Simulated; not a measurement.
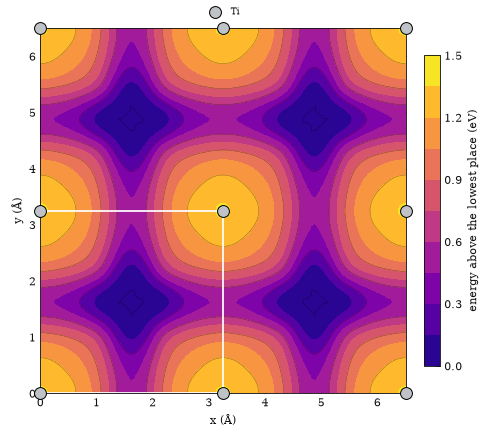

Computed with an electronic-structure code: energy and height of an adatom over a grid of places on the top face of the given rigid slab, only its height relaxed, places count in fractions of the surface's own cell from its highest atom, energies count from the lowest place, plane waves with PAW datasets, Γ-centred k mesh. Level: r2SCAN, no spin polarisation.

- wave cutoff: 500 eV
- k mesh: 9×9×1
- occupations: Gaussian
- smearing width: 0.1 eV
- boundary: dipole corrected
- surface cell: (1, 1)

The given structure:
```
CELL_PARAMETERS angstrom
3.25180 0.00000 0.00000
0.00000 3.25180 0.00000
0.00000 0.00000 23.50360
ATOMIC_POSITIONS crystal
Ti 0.50000 0.50000 0.36165
Ti 0.00000 0.00000 0.43082
Ti 0.50000 0.50000 0.49330
Ti 0.00000 0.00000 0.55541
Ti 0.50000 0.50000 0.62087
```

**Figure.** Energy of the adatom over the surface cell, seen from above for H on a slab of content Ti. The map is interpolated from a 6×6 grid and repeated; circles mark the atoms within 1 Å of the top, the white lines the surface cell, whose origin is the highest atom.

The lowest grid place is (0.5, 0.5) in fractions of the surface cell, with the adatom 0.44 Å high; the highest is (0, 0), 1.36 eV above it, at a height of 1.73 Å. The adsorption energy at the lowest place is −3.14 eV, counted from the clean slab and the free adsorbate.

Limits of the calculation: xc potential rough in thin density.

Time and hardware: 11 timed runs behind this (r2SCAN relaxation; inputs of 5 to 6 atoms) took 20 to 86 s of wall time each (median 38 s), on 2 threads of AMD EPYC 9R45 (Zen 5) or Intel Xeon Platinum 8375C (Ice Lake). Launch command: `dft run input.yaml --threads 2 --pin off --max-ram 5120MiB --backend cpu --events-out ev --progress --plain --runs-dir out`. The hosts were shared, so the times are rough. The program was a development build.
